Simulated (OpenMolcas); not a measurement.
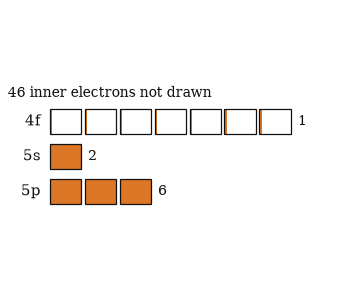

*The outer shells of the leading configuration of the lowest level: a box for each of the 2l + 1 orbitals, shaded by the share of the shell that is filled, with the electron count at the right.*

**Multiconfigurational calculation, with input and output: Pr⁴⁺**

System: Pr⁴⁺, among 2 point charges of −1.5 e at 2.76 Å, linear (D∞h), whose field is part of the energies.
Method: state-averaged SS-CASPT2, IPEA shift 0.25, imaginary shift 0.1 hartree, closed shells 5s 5p correlated, active space 1 electron in the shell 4f, basis ANO-RCC-VDZP, DKH2 scalar Hamiltonian, spin-orbit coupling by RASSI with atomic mean-field integrals (OpenMolcas).

The input:
```
&GATEWAY
Coord
1

Pr 0.0 0.0 0.0
Basis=ANO-RCC-VDZP
Group=XYZ
NoMove
AngMom=0.0 0.0 0.0
AMFI
XField
1 Angstrom 0
0.000000 0.000000 2.760000 -1.500000
&SEWARD
&RASSCF
FileOrb=start.orb
Symmetry=2
Spin=2
nActEl=1 0 0
Inactive=15 12
Ras2=0 7
CIRoot=7 7 1
SDav=7
CIMx=300
Iter=120 100
PrWF=0.3
OrbListing=Nothing
MaxOrb=0
>>> COPY $Project.JobIph JOB001
&RASSI
NrOfJobIphs=1 7
1 2 3 4 5 6 7
IphNames
JOB001
EJob
SpinOrbit
DIPRint=1.0
SOCoupling=1000.0
Subsets=2
Property=9
'ANGMOM' 1 'ANGMOM' 2 'ANGMOM' 3 'MLTPL  1' 1 'MLTPL  1' 2 'MLTPL  1' 3
'AMFI' 1 'AMFI' 2 'AMFI' 3
SOProperty=3
'ANGMOM' 1 'ANGMOM' 2 'ANGMOM' 3
>>> COPY JOB001 $Project.JobIph
&CASPT2
Multistate=7 1 2 3 4 5 6 7
NoMult
Frozen=14 9
IPEA=0.25
Imaginary=0.1
MaxIter=60
WThr=0.0 0.3 0.05
PrWF=0.5
NoMix
```

The file start.orb holds starting orbitals from an earlier step. A driver script formed the levels outside the program, from RASSI's spin-orbit matrix and the CASPT2 energies (for multi-state variants, the effective Hamiltonian), averaged over the components of each term or state. The log and the time are those of the CASPT2 step.

Run as:
```bash
OMP_NUM_THREADS=1 MOLCAS_MEM=2252 MOLCAS_PROJECT=a pymolcas a.inp > a.log  # once for each step of the input, in one work folder
```

Log (extracts):
```
--- CASPT2 ---
Orbital specifications:
      -----------------------

      Symmetry species                           1   2
                                                ag  au
      Frozen orbitals                           14   9
      Inactive orbitals                          1   3
      Active orbitals                            0   7
      Secondary orbitals                        21  13
      Deleted orbitals                           0   0
      Number of basis functions                 36  32
Type of calculation                        SS-CASPT2
      Fock operator                              state-specific
      IPEA shift                                 0.25
      Real shift                                 0.00
      Imaginary shift                            0.10
      The input orbitals will be transformed to quasi-canonical
Reference energy:       -9229.4105144308
      E2 (Non-variational):      -0.1641088001
      Shift correction:          -0.0001414219
      E2 (Variational):          -0.1642502220
      Total energy:           -9229.5747646528
      Residual norm:              0.0000002290
      Reference weight:           0.95535
      Contributions to the CASPT2 correlation energy
      Active & Virtual Only:         -0.0000000000
      One Inactive Excited:          -0.0207655571
      Two Inactive Excited:          -0.1433432430
Reference energy:       -9229.4105144308
      E2 (Non-variational):      -0.1641088001
      Shift correction:          -0.0001414219
      E2 (Variational):          -0.1642502220
      Total energy:           -9229.5747646528
      Residual norm:              0.0000002290
      Reference weight:           0.95535
      Contributions to the CASPT2 correlation energy
      Active & Virtual Only:         -0.0000000000
      One Inactive Excited:          -0.0207655571
      Two Inactive Excited:          -0.1433432430
::    CASPT2 Root  1     Total energy:  -9229.57476465
::    CASPT2 Root  2     Total energy:  -9229.57476465
::    CASPT2 Root  3     Total energy:  -9229.57118190
::    CASPT2 Root  4     Total energy:  -9229.57118075
::    CASPT2 Root  5     Total energy:  -9229.56867637
::    CASPT2 Root  6     Total energy:  -9229.56867631
::    CASPT2 Root  7     Total energy:  -9229.56715725
```

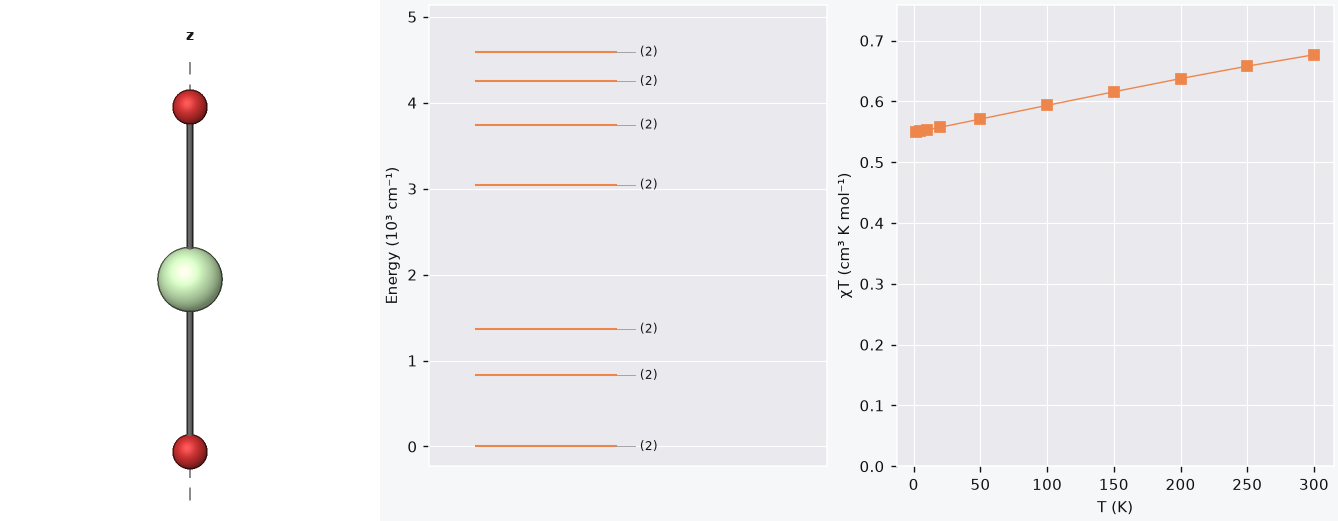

*Pr⁴⁺ (4f) among 2 point charges of −1.5 e at 2.76 Å, arranged as: linear (D∞h), with its levels and susceptibility. Labels give the representation in O, Td, D4 or D3 as the site allows (double group for half-integer spin) where it could be assigned and, in brackets, the degeneracy; spin-free states, where drawn, share the zero of the spin-orbit levels. Powder susceptibility by Van Vleck's formula.*

The ground level is a Kramers doublet, 100 % from states of spin multiplicity 2, effective J = 2.51, with |mJ| = 5/2 the largest share (100 %). Its principal g values are 0.00, 0.00 and 4.19, easy-axis. The next level lies at 828 cm⁻¹. The lowest J multiplet spreads over 1,370 cm⁻¹. χT is 0.549 cm³ K mol⁻¹ at 2 K and 0.677 at 300 K, an effective moment of 2.33 μB.

Summary:

```
                                 quantity                                                                 value
                                  outcome                                                             converged
      energy of the lowest spin-free term                                                   −9229.57476 hartree
    energy of the lowest spin-orbit level                                                   −9229.58251 hartree
                CASPT2 correlation energy                                                       −0.1643 hartree
largest spread among components of a term                                                              0.3 cm⁻¹
                  lowest reference weight                                                                 0.955
                                 hardware  1 thread of Arm Neoverse V1, 24 GiB of memory available, shared host
                                wall time                                                                 1.4 s
```

Notes:

Limits: point charges have no covalency.
